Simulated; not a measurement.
# Bands of ZnCdSe₂ along high-symmetry lines

ZnCdSe₂, trigonal, space group R3m (No. 160), a = 4.129 Å and c = 20.431 Å. The bands below were computed with LDA (a plane-wave cutoff of 420 eV and 12 × 12 × 12 k-points). Dots are the computed points. Zero is the top of the valence band.

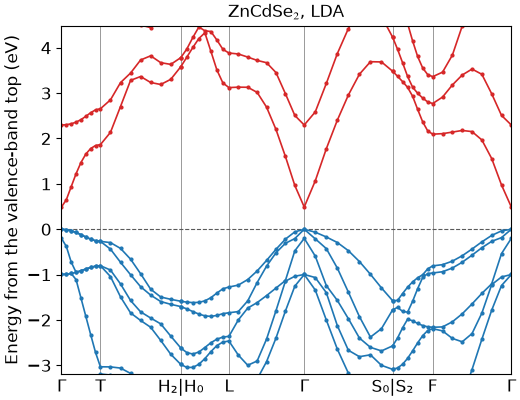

Both band edges lie at Γ on this path. The smallest gap on the path, 0.49 eV, is a vertical one to within 0.01 eV. Gaps from LDA tend to fall short of measured ones, often by a third or more. Spin–orbit coupling isn't included. The run says nothing on whether this crystal structure is the stable one.

Run times and hardware (LDA, ZnCdSe2, 4 atoms, k-mesh 12×12×12, cutoff 420 eV), all on 2 threads of Intel Xeon Platinum 8259CL at 2.50GHz (Skylake/Cascade Lake), shared host:

| run | dense mesh | wall time |
| --- | --- | --- |
| SCF | – | 38 s |
| SCF, dense-mesh levels and bands, from a saved state | 18×18×18 | 86 s |
